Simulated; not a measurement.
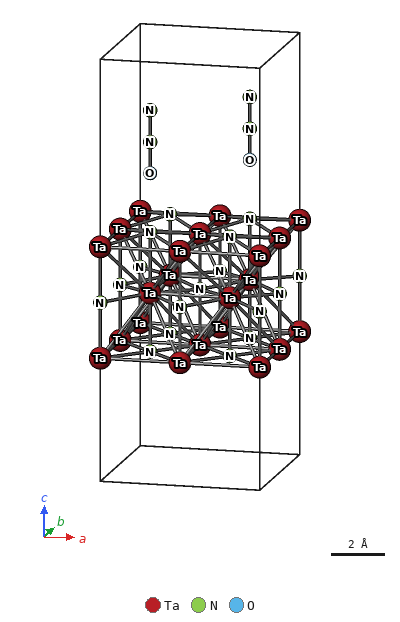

**Figure 1.** The structure as given in the input (ball-and-stick view of the cell of the calculation, with the vacuum cut short, seen slightly off an axis). An atom can appear more than once, as a periodic image.

## Run report: Ta$_{6}$N$_{8}$O, geometry relaxation (part 1 of 3)

Ta$_{6}$N$_{8}$O (slab, 30 atoms in the cell), computed with DFT PBE+D3(BJ), scalar-relativistic, plane waves, PAW, no spin polarisation.

The structure derives from an entry of the Crystallography Open Database. The input holds or restrains some coordinates. Forces given for the steps count only the free coordinates. It belongs to a series of runs on one base structure; here: 2 N2O a cell, upright, over a top N site.

The input:
```yaml
crystal:
  lattice:
    - [6.2014901195, 0.0, 0.0]
    - [0.0, 6.2014901195, 0.0]
    - [0.0, 0.0, 24.823015717]
  atoms:
    - { symbol: Ta, position: [0.5, 0.5, 0.3222815507] }
    - { symbol: Ta, position: [0.5, 0.0, 0.3222815507] }
    - { symbol: Ta, position: [0.0, 0.5, 0.3222815507] }
    - { symbol: Ta, position: [0.0, 0.0, 0.3222815507] }
    - { symbol: "N", position: [0.25, 0.25, 0.3222815507] }
    - { symbol: "N", position: [0.25, 0.75, 0.3222815507] }
    - { symbol: "N", position: [0.75, 0.25, 0.3222815507] }
    - { symbol: "N", position: [0.75, 0.75, 0.3222815507] }
    - { symbol: Ta, position: [0.75, 0.75, 0.4134118361] }
    - { symbol: Ta, position: [0.75, 0.25, 0.4134118361] }
    - { symbol: Ta, position: [0.25, 0.75, 0.4134118361] }
    - { symbol: Ta, position: [0.25, 0.25, 0.4134118361] }
    - { symbol: "N", position: [0.5, 0.5, 0.4091040176] }
    - { symbol: "N", position: [0.5, 0.0, 0.4091040176] }
    - { symbol: "N", position: [0.0, 0.5, 0.4091040176] }
    - { symbol: "N", position: [0.0, 0.0, 0.4091040176] }
    - { symbol: Ta, position: [0.0, 0.0, 0.4959920547] }
    - { symbol: Ta, position: [0.0, 0.5, 0.4959920547] }
    - { symbol: Ta, position: [0.5, 0.0, 0.4959920547] }
    - { symbol: Ta, position: [0.5, 0.5, 0.4959920547] }
    - { symbol: "N", position: [0.75, 0.75, 0.5086516554] }
    - { symbol: "N", position: [0.75, 0.25, 0.5086516554] }
    - { symbol: "N", position: [0.25, 0.75, 0.5086516554] }
    - { symbol: "N", position: [0.25, 0.25, 0.5086516554] }
    - { symbol: "N", position: [0.75, 0.75, 0.6987131714] }
    - { symbol: "N", position: [0.75, 0.75, 0.6491664115] }
    - { symbol: O, position: [0.75, 0.75, 0.6005018973] }
    - { symbol: "N", position: [1.25, 1.25, 0.6987131714] }
    - { symbol: "N", position: [1.25, 1.25, 0.6491664115] }
    - { symbol: O, position: [1.25, 1.25, 0.6005018973] }
basis:
  ecutwfc: 420
kpoints:
  mp_grid: { grid: [3, 3, 1] }
hamiltonian:
  xc: pbe
  dispersion: d3bj
scf:
  occupations: { method: gaussian, width: 0.1 }
output:
  forces: true
  eigenvalues: true
  write_density: true
  write_potential: true
  elf: true
  volumetric_format: npy
relax:
  adjacent_minimum: "off"
  f_tol: 0.04
  max_steps: 100
  constraints: [{ sites: [0, 1, 2, 3, 4, 5, 6, 7] }]
efield:
  axis: 3
  dipole_correction: true
  ramp_width: 0.04
```

Hardware: 4 threads of Intel Xeon (Sapphire Rapids), 32 GiB of memory available, shared host.

Launch command:
```bash
dft run input.yaml --threads 4 --pin off --max-ram 10240MiB --backend cpu --events-out ev --progress --plain --runs-dir out
```

What the program printed:
```
Engine: dft, x86_64-unknown-linux-gnu
Pseudopotentials: kind: paw
Pseudopotential: Ta, paw, valence charge 13, recommended cutoff 420 eV (normal), Ta.paw
Pseudopotential: N, paw, valence charge 5, recommended cutoff 420 eV (normal), N.paw
Pseudopotential: O, paw, valence charge 6, recommended cutoff 420 eV (normal), O.paw
Functional definition: PBE
  parameter kappa = 0.804
  parameter beta = 0.06672455060314922
  exchange = pbe_x(kappa = kappa, mu = beta*pi^2/3)
  correlation = pbe_c(beta = beta)
Crystal: 30 atoms, lattice volume = 954.655 Å³
Basis set: ecut = 420 eV, 18719 PW (Γ), exchange–correlation on 90×90×360 points (8 copies of the dense FFT grid, shifted against one another)
Bands: 154, of which v1, the nominal top of the filled ones, is band 124 counted from 1 (123 counted from 0)
Symmetry: 16 space group operations
Space group: P4mm (ITA 99), of the structure as read, at distance tolerance 9.8e-5 Å
k-points: 3 of 9
Non-local potential: Ta, projectors of the file, l = 0: 3, l = 1: 2, l = 2: 2, l = 3: 1
Non-local potential: N, projectors of the file, l = 0: 2, l = 1: 2, l = 2: 1
Non-local potential: O, projectors of the file, l = 0: 2, l = 1: 2, l = 2: 1
PAW form: soft (Blöchl's): semilocal exchange-correlation on the pseudo side does not see the compensation charge
PAW one-centre angular grid: Ta, 590 points (default); XC on 64 Gauss nodes
PAW one-centre angular grid: N, 110 points (default); XC on 64 Gauss nodes
PAW one-centre angular grid: O, 110 points (default); XC on 64 Gauss nodes
Initial density: superposition of atomic densities (neutral atoms: chi_scale 0, normalization atom), corrected by the library's trained network
Initial wavefunctions: pseudopotential atomic-orbital guess
Functional: x = pbe(κ = 0.804, μ = 0.2195149727645171), c = pbe(β = 0.06672455060314922)
SCF iter   1: F=—  HF=-126480.727193 eV  |F-HF|=—  |Δ(HF+E_count)|=         —  Δρ=8.36e-3  dr2=3.73e0  ethr=1.77e-3  p=-0.375 e·Å  D=-7.10e-2 V/Å  ΔV_dip=1.76 eV  dr2_dipole=7.70e-2  V_vac-E_F(+/−)=5.30/3.54 eV  ⟨swp⟩=9.7  Hψ=2495  notcnv=0
efield: sawtooth ramp at fractional position 0.9905 (placed from the atoms, in the widest stretch of the axis that holds none; the zero of the levels goes with the place), width 0.0400; the density the first Hamiltonian is built on has a dipole p = -0.375 e·Å; the dipole correction subtracts the counter field D = -7.10e-2 V/Å, which shifts the + side's vacuum level by +1.76 eV against the − side's; the planar-averaged density in the ramp window peaks in size at 3.6e-5 e/Å³
preconditioner: auto → LDOS  [metal: Δε(μ)=0.028 eV  Ē_g=9.267 eV  σ=0.100 eV  W_gap=0.16  n_scr=156 (ndim 8)  ℏωp=14.6 eV  f_vac=0.586  D(μ)=19.58/eV (n_scr^D=110)  β→1.0]
SCF iter   2: F=—  HF=-126480.404577 eV  |F-HF|=—  |Δ(HF+E_count)|=   3.23e-1  Δρ=7.82e-3  dr2=1.35e0  ethr=1.50e-3  p=-0.056 e·Å  D=-1.07e-2 V/Å  ΔV_dip=0.26 eV  dr2_dipole=3.52e-1  V_vac-E_F(+/−)=4.13/3.86 eV  ⟨swp⟩=3.0  Hψ=811  notcnv=0  defer=52
SCF iter   3: F=—  HF=-126480.277691 eV  |F-HF|=—  |Δ(HF+E_count)|=   1.27e-1  Δρ=2.93e-3  dr2=3.79e-1  ethr=5.43e-4  p=-0.139 e·Å  D=-2.63e-2 V/Å  ΔV_dip=0.65 eV  dr2_dipole=2.57e-3  V_vac-E_F(+/−)=4.44/3.79 eV  ⟨swp⟩=2.7  Hψ=817  notcnv=0  defer=35
SCF iter   4: F=—  HF=-126480.328701 eV  |F-HF|=—  |Δ(HF+E_count)|=   5.10e-2  Δρ=6.68e-3  dr2=6.05e-1  ethr=1.53e-4  p=-0.054 e·Å  D=-1.02e-2 V/Å  ΔV_dip=0.25 eV  dr2_dipole=5.16e-2  V_vac-E_F(+/−)=4.06/3.81 eV  ⟨swp⟩=2.7  Hψ=859  notcnv=0  defer=38
SCF iter   5: F=—  HF=-126480.248796 eV  |F-HF|=—  |Δ(HF+E_count)|=   7.99e-2  Δρ=9.03e-4  dr2=4.94e-2  ethr=1.53e-4  p=-0.053 e·Å  D=-1.01e-2 V/Å  ΔV_dip=0.25 eV  dr2_dipole=2.77e-2  V_vac-E_F(+/−)=4.09/3.84 eV  ⟨swp⟩=2.3  Hψ=748  notcnv=0  defer=48
SCF iter   6: F=—  HF=-126480.247178 eV  |F-HF|=—  |Δ(HF+E_count)|=   1.62e-3  Δρ=5.00e-4  dr2=1.31e-2  ethr=1.99e-5  p=-0.063 e·Å  D=-1.20e-2 V/Å  ΔV_dip=0.30 eV  dr2_dipole=6.61e-3  V_vac-E_F(+/−)=4.14/3.84 eV  ⟨swp⟩=2.0  Hψ=452  notcnv=0  defer=47
SCF iter   7: F=—  HF=-126480.246205 eV  |F-HF|=—  |Δ(HF+E_count)|=   9.73e-4  Δρ=1.09e-4  dr2=5.45e-4  ethr=5.28e-6  p=-0.070 e·Å  D=-1.32e-2 V/Å  ΔV_dip=0.33 eV  dr2_dipole=1.53e-4  V_vac-E_F(+/−)=4.17/3.84 eV  ⟨swp⟩=2.0  Hψ=566  notcnv=0  defer=47
SCF iter   8: F=—  HF=-126480.246248 eV  |F-HF|=—  |Δ(HF+E_count)|=   4.30e-5  Δρ=3.25e-5  dr2=4.49e-5  ethr=2.20e-7  p=-0.071 e·Å  D=-1.35e-2 V/Å  ΔV_dip=0.34 eV  dr2_dipole=1.49e-7  V_vac-E_F(+/−)=4.18/3.85 eV  ⟨swp⟩=3.0  Hψ=608  notcnv=0  defer=47
SCF iter   9: F=-126480.246237 eV  HF=-126480.246252 eV  |F-HF|=1.50e-5  |Δ(HF+E_count)|=   3.98e-6  Δρ=1.56e-5  dr2=1.56e-5  ethr=1.61e-8  p=-0.070 e·Å  D=-1.33e-2 V/Å  ΔV_dip=0.33 eV  dr2_dipole=2.38e-6  V_vac-E_F(+/−)=4.18/3.85 eV  ⟨swp⟩=32.0  Hψ=5551  notcnv=0
SCF 1 converged in 9 iterations: F = -126480.246237 eV  dr2 = 1.56e-5
  greatest PAW one-centre occupation: 0.999 electrons in one spin orbital (limit 2), on the Ta atom at site 10 (counted from 0), in its partial waves of l = 0
relax step   1: F+E_penalty+E_count = -126480.24623696 eV  Δ(F+E_penalty+E_count) = +0.000e0 eV  max|allowed force component| = 7.129e0 eV/Å  Δτ_max = 0.0000 Å  (9 SCF iters, dr2 threshold 4.00e-5 eV, accepted)
Initial density: handed on by an earlier stage of this run
Initial wavefunctions: those handed on with the density
iter 1 solved again at ethr=7.50e-4 eV; its pass at ethr=3.10e-3 eV (dr2=1.86e0 eV) is discarded
SCF iter   1: F=—  HF=-126481.848920 eV  |F-HF|=—  |Δ(HF+E_count)|=         —  Δρ=2.31e-2  dr2=1.86e0  ethr=7.50e-4  p=-0.070 e·Å  D=-1.33e-2 V/Å  ΔV_dip=0.33 eV  dr2_dipole=1.50e-1  V_vac-E_F(+/−)=4.17/3.84 eV  ⟨swp⟩=1.0  Hψ=1739  notcnv=0  defer=25
efield: sawtooth ramp at fractional position 0.9905 (handed on by an earlier solve), width 0.0400; the density the first Hamiltonian is built on has a dipole p = -0.070 e·Å; the dipole correction subtracts the counter field D = -1.33e-2 V/Å, which shifts the + side's vacuum level by +0.33 eV against the − side's; the planar-averaged density in the ramp window peaks in size at 3.7e-6 e/Å³
preconditioner: auto → LDOS  [metal: Δε(μ)=0.031 eV  Ē_g=9.113 eV  σ=0.100 eV  W_gap=0.17  n_scr=156 (ndim 8)  ℏωp=14.4 eV  f_vac=0.581  D(μ)=24.26/eV (n_scr^D=148)  β→1.0]
SCF iter   2: F=—  HF=-126482.713845 eV  |F-HF|=—  |Δ(HF+E_count)|=   8.65e-1  Δρ=2.65e-2  dr2=7.62e0  ethr=7.50e-4  p=0.118 e·Å  D=2.24e-2 V/Å  ΔV_dip=-0.56 eV  dr2_dipole=2.11e-1  V_vac-E_F(+/−)=3.29/3.84 eV  ⟨swp⟩=3.7  Hψ=919  notcnv=0  defer=25  recentre
SCF iter   3: F=—  HF=-126481.624817 eV  |F-HF|=—  |Δ(HF+E_count)|=    1.09e0  Δρ=1.20e-2  dr2=9.66e-1  ethr=7.50e-4  p=-0.042 e·Å  D=-7.98e-3 V/Å  ΔV_dip=0.20 eV  dr2_dipole=9.39e-2  V_vac-E_F(+/−)=4.04/3.84 eV  ⟨swp⟩=3.7  Hψ=1018  notcnv=0  defer=28
SCF iter   4: F=—  HF=-126481.459784 eV  |F-HF|=—  |Δ(HF+E_count)|=   1.65e-1  Δρ=1.89e-3  dr2=3.43e-2  ethr=3.90e-4  p=0.012 e·Å  D=2.35e-3 V/Å  ΔV_dip=-0.06 eV  dr2_dipole=3.36e-3  V_vac-E_F(+/−)=3.78/3.84 eV  ⟨swp⟩=2.0  Hψ=667  notcnv=0  defer=28
SCF iter   5: F=—  HF=-126481.454569 eV  |F-HF|=—  |Δ(HF+E_count)|=   5.22e-3  Δρ=4.32e-4  dr2=6.13e-3  ethr=1.38e-5  p=0.011 e·Å  D=2.17e-3 V/Å  ΔV_dip=-0.05 eV  dr2_dipole=2.33e-3  V_vac-E_F(+/−)=3.78/3.84 eV  ⟨swp⟩=2.0  Hψ=693  notcnv=0  defer=34
SCF iter   6: F=—  HF=-126481.454321 eV  |F-HF|=—  |Δ(HF+E_count)|=   2.48e-4  Δρ=2.01e-4  dr2=7.01e-4  ethr=2.47e-6  p=0.019 e·Å  D=3.66e-3 V/Å  ΔV_dip=-0.09 eV  dr2_dipole=8.18e-5  V_vac-E_F(+/−)=3.74/3.83 eV  ⟨swp⟩=2.3  Hψ=601  notcnv=0  defer=34
SCF iter   7: F=-126481.454263 eV  HF=-126481.454322 eV  |F-HF|=5.92e-5  |Δ(HF+E_count)|=   1.10e-6  Δρ=5.63e-5  dr2=7.47e-5  ethr=4.03e-8  p=0.020 e·Å  D=3.85e-3 V/Å  ΔV_dip=-0.10 eV  dr2_dipole=1.26e-6  V_vac-E_F(+/−)=3.73/3.83 eV  ⟨swp⟩=27.3  Hψ=5775  notcnv=0
SCF 2 converged in 7 iterations: F = -126481.454263 eV  dr2 = 7.47e-5
[... from here on the iterations of each SCF are left out, up to the last one ...]
relax step   2: F+E_penalty+E_count = -126481.45426270 eV  Δ(F+E_penalty+E_count) = -1.208e0 eV  max|allowed force component| = 1.799e0 eV/Å  Δτ_max = 0.1945 Å  (7 SCF iters, dr2 threshold 1.00e-4 eV, accepted)
efield: sawtooth ramp at fractional position 0.9905 (handed on by an earlier solve), width 0.0400; the density the first Hamiltonian is built on has a dipole p = 0.020 e·Å; the dipole correction subtracts the counter field D = 3.85e-3 V/Å, which shifts the + side's vacuum level by -0.10 eV against the − side's; the planar-averaged density in the ramp window peaks in size at 4.5e-6 e/Å³
preconditioner: auto → LDOS  [metal: Δε(μ)=0.039 eV  Ē_g=9.127 eV  σ=0.100 eV  W_gap=0.22  n_scr=156 (ndim 8)  ℏωp=14.4 eV  f_vac=0.579  D(μ)=26.20/eV (n_scr^D=156)  β→1.0]
SCF 3 converged in 7 iterations: F = -126481.628569 eV  dr2 = 4.15e-5
relax step   3: F+E_penalty+E_count = -126481.62856910 eV  Δ(F+E_penalty+E_count) = -1.743e-1 eV  max|allowed force component| = 6.564e-1 eV/Å  Δτ_max = 0.1943 Å  (7 SCF iters, dr2 threshold 1.00e-4 eV, accepted)
efield: sawtooth ramp at fractional position 0.9905 (handed on by an earlier solve), width 0.0400; the density the first Hamiltonian is built on has a dipole p = 0.043 e·Å; the dipole correction subtracts the counter field D = 8.12e-3 V/Å, which shifts the + side's vacuum level by -0.20 eV against the − side's; the planar-averaged density in the ramp window peaks in size at 3.2e-6 e/Å³
preconditioner: auto → LDOS  [metal: Δε(μ)=0.027 eV  Ē_g=9.099 eV  σ=0.100 eV  W_gap=0.15  n_scr=156 (ndim 8)  ℏωp=14.4 eV  f_vac=0.577  D(μ)=27.18/eV (n_scr^D=180)  β→1.0]
SCF 4 converged in 8 iterations: F = -126481.696186 eV  dr2 = 6.04e-6
relax step   4: F+E_penalty+E_count = -126481.69618559 eV  Δ(F+E_penalty+E_count) = -6.762e-2 eV  max|allowed force component| = 2.574e-1 eV/Å  Δτ_max = 0.1924 Å  (8 SCF iters, dr2 threshold 2.74e-5 eV, accepted)
efield: sawtooth ramp at fractional position 0.9905 (handed on by an earlier solve), width 0.0400; the density the first Hamiltonian is built on has a dipole p = 0.038 e·Å; the dipole correction subtracts the counter field D = 7.12e-3 V/Å, which shifts the + side's vacuum level by -0.18 eV against the − side's; the planar-averaged density in the ramp window peaks in size at 2.9e-6 e/Å³
preconditioner: auto → LDOS  [metal: Δε(μ)=0.027 eV  Ē_g=9.088 eV  σ=0.100 eV  W_gap=0.15  n_scr=156 (ndim 8)  ℏωp=14.4 eV  f_vac=0.576  D(μ)=28.44/eV (n_scr^D=222)  β→1.0]
SCF 5 converged in 8 iterations: F = -126481.717831 eV  dr2 = 5.45e-6
relax step   5: F+E_penalty+E_count = -126481.71783073 eV  Δ(F+E_penalty+E_count) = -2.165e-2 eV  max|allowed force component| = 8.231e-2 eV/Å  Δτ_max = 0.1615 Å  (8 SCF iters, dr2 threshold 8.82e-6 eV, accepted)
efield: sawtooth ramp at fractional position 0.9905 (handed on by an earlier solve), width 0.0400; the density the first Hamiltonian is built on has a dipole p = 0.038 e·Å; the dipole correction subtracts the counter field D = 7.26e-3 V/Å, which shifts the + side's vacuum level by -0.18 eV against the − side's; the planar-averaged density in the ramp window peaks in size at 2.9e-6 e/Å³
preconditioner: auto → LDOS  [metal: Δε(μ)=0.026 eV  Ē_g=9.075 eV  σ=0.100 eV  W_gap=0.15  n_scr=156 (ndim 8)  ℏωp=14.4 eV  f_vac=0.576  D(μ)=28.28/eV (n_scr^D=206)  β→1.0]
SCF 6 converged in 10 iterations: F = -126481.718428 eV  dr2 = 3.06e-9
relax step   6: F+E_penalty+E_count = -126481.71842814 eV  Δ(F+E_penalty+E_count) = -5.974e-4 eV  max|allowed force component| = 1.190e-1 eV/Å  Δτ_max = 0.0321 Å  (10 SCF iters, accepted)
SCF iter   1: F=—  HF=-126481.728246 eV  |F-HF|=—  |Δ(HF+E_count)|=         —  Δρ=3.55e-3  dr2=3.50e-2  ethr=1.38e-4  p=0.036 e·Å  D=6.90e-3 V/Å  ΔV_dip=-0.17 eV  dr2_dipole=2.69e-6  V_vac-E_F(+/−)=3.66/3.83 eV  ⟨swp⟩=2.7  Hψ=833  notcnv=0  defer=29
efield: sawtooth ramp at fractional position 0.9905 (handed on by an earlier solve), width 0.0400; the density the first Hamiltonian is built on has a dipole p = 0.036 e·Å; the dipole correction subtracts the counter field D = 6.90e-3 V/Å, which shifts the + side's vacuum level by -0.17 eV against the − side's; the planar-averaged density in the ramp window peaks in size at 2.8e-6 e/Å³
preconditioner: auto → LDOS  [metal: Δε(μ)=0.021 eV  Ē_g=9.069 eV  σ=0.100 eV  W_gap=0.12  n_scr=156 (ndim 8)  ℏωp=14.4 eV  f_vac=0.576  D(μ)=28.28/eV (n_scr^D=206)  β→1.0]
SCF iter   2: F=—  HF=-126481.743357 eV  |F-HF|=—  |Δ(HF+E_count)|=   1.51e-2  Δρ=3.40e-3  dr2=1.22e-1  ethr=1.41e-5  p=0.043 e·Å  D=8.23e-3 V/Å  ΔV_dip=-0.20 eV  dr2_dipole=2.44e-3  V_vac-E_F(+/−)=3.63/3.83 eV  ⟨swp⟩=3.0  Hψ=896  notcnv=0  defer=30  recentre
SCF iter   3: F=—  HF=-126481.725134 eV  |F-HF|=—  |Δ(HF+E_count)|=   1.82e-2  Δρ=1.94e-3  dr2=3.04e-2  ethr=1.41e-5  p=0.028 e·Å  D=5.31e-3 V/Å  ΔV_dip=-0.13 eV  dr2_dipole=6.31e-4  V_vac-E_F(+/−)=3.70/3.83 eV  ⟨swp⟩=3.0  Hψ=784  notcnv=0  defer=30
SCF iter   4: F=—  HF=-126481.720769 eV  |F-HF|=—  |Δ(HF+E_count)|=   4.37e-3  Δρ=4.44e-4  dr2=1.69e-3  ethr=1.22e-5  p=0.039 e·Å  D=7.39e-3 V/Å  ΔV_dip=-0.18 eV  dr2_dipole=7.65e-5  V_vac-E_F(+/−)=3.65/3.83 eV  ⟨swp⟩=2.0  Hψ=601  notcnv=0  defer=30
SCF iter   5: F=—  HF=-126481.720521 eV  |F-HF|=—  |Δ(HF+E_count)|=   2.48e-4  Δρ=8.55e-5  dr2=3.50e-5  ethr=6.82e-7  p=0.037 e·Å  D=7.02e-3 V/Å  ΔV_dip=-0.17 eV  dr2_dipole=1.24e-6  V_vac-E_F(+/−)=3.66/3.83 eV  ⟨swp⟩=2.0  Hψ=660  notcnv=0  defer=30
SCF iter   6: F=—  HF=-126481.720223 eV  |F-HF|=—  |Δ(HF+E_count)|=   2.98e-4  Δρ=1.60e-5  dr2=4.38e-6  ethr=1.41e-8  p=0.038 e·Å  D=7.14e-3 V/Å  ΔV_dip=-0.18 eV  dr2_dipole=6.83e-7  V_vac-E_F(+/−)=3.66/3.83 eV  ⟨swp⟩=2.7  Hψ=664  notcnv=0  defer=30
SCF iter   7: F=—  HF=-126481.720224 eV  |F-HF|=—  |Δ(HF+E_count)|=   9.40e-7  Δρ=4.68e-6  dr2=1.03e-6  ethr=1.77e-9  p=0.038 e·Å  D=7.19e-3 V/Å  ΔV_dip=-0.18 eV  dr2_dipole=1.80e-7  V_vac-E_F(+/−)=3.66/3.83 eV  ⟨swp⟩=2.0  Hψ=628  notcnv=0  defer=30
SCF iter   8: F=—  HF=-126481.720224 eV  |F-HF|=—  |Δ(HF+E_count)|=   1.76e-7  Δρ=2.05e-6  dr2=1.27e-7  ethr=4.13e-10  p=0.038 e·Å  D=7.20e-3 V/Å  ΔV_dip=-0.18 eV  dr2_dipole=2.01e-8  V_vac-E_F(+/−)=3.65/3.83 eV  ⟨swp⟩=2.0  Hψ=601  notcnv=0  defer=29
iter 9 did not close the SCF: its close was put off until two iterations running show no level that it waits for move by more than its bar (scf_convergence_deferred on its scf_iter line)
SCF iter   9: F=-126481.720224 eV  HF=-126481.720224 eV  |F-HF|=1.05e-8  |Δ(HF+E_count)|=   2.36e-8  Δρ=6.37e-7  dr2=1.15e-8  ethr=4.03e-11  p=0.038 e·Å  D=7.20e-3 V/Å  ΔV_dip=-0.18 eV  dr2_dipole=3.07e-9  V_vac-E_F(+/−)=3.66/3.83 eV  ⟨swp⟩=21.3  Hψ=4059  notcnv=0
iter 10 did not close the SCF: its close was put off until two iterations running show no level that it waits for move by more than its bar (scf_convergence_deferred on its scf_iter line)
SCF iter  10: F=-126481.720224 eV  HF=-126481.720224 eV  |F-HF|=8.15e-10  |Δ(HF+E_count)|=   1.34e-9  Δρ=2.12e-7  dr2=1.33e-9  ethr=4.63e-12  p=0.038 e·Å  D=7.20e-3 V/Å  ΔV_dip=-0.18 eV  dr2_dipole=1.45e-10  V_vac-E_F(+/−)=3.66/3.83 eV  ⟨swp⟩=8.0  Hψ=2986  notcnv=0
SCF iter  11: F=-126481.720224 eV  HF=-126481.720224 eV  |F-HF|=6.11e-10  |Δ(HF+E_count)|=  4.95e-10  Δρ=1.14e-7  dr2=4.45e-10  ethr=1.00e-12  p=0.038 e·Å  D=7.20e-3 V/Å  ΔV_dip=-0.18 eV  dr2_dipole=8.44e-11  V_vac-E_F(+/−)=3.66/3.83 eV  ⟨swp⟩=7.0  Hψ=2867  notcnv=0
SCF 7 converged in 11 iterations: F = -126481.720224 eV  dr2 = 4.45e-10
relax step   7: F+E_penalty+E_count = -126481.72022403 eV  Δ(F+E_penalty+E_count) = -1.796e-3 eV  max|allowed force component| = 1.151e-2 eV/Å  Δτ_max = 0.0276 Å  (11 SCF iters, accepted)
```

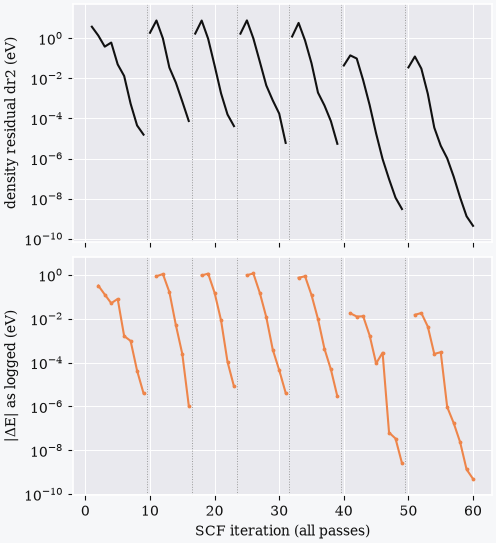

**Figure 2.** Convergence of the self-consistent field: density residual dr2 and size of the energy change against the SCF iteration. The dotted lines part the SCF passes of the relaxation: geometry steps, rejected trials and re-solves on a re-selected basis. The 7 passes take 7 to 11 iterations each, 60 in all.

Timing: the PBE+D3(BJ) relaxation behind this (30 atoms in its input) took 94 s of wall time on 4 threads of Intel Xeon Platinum 8488C (Sapphire Rapids). The machine was shared, and the program was a development build.
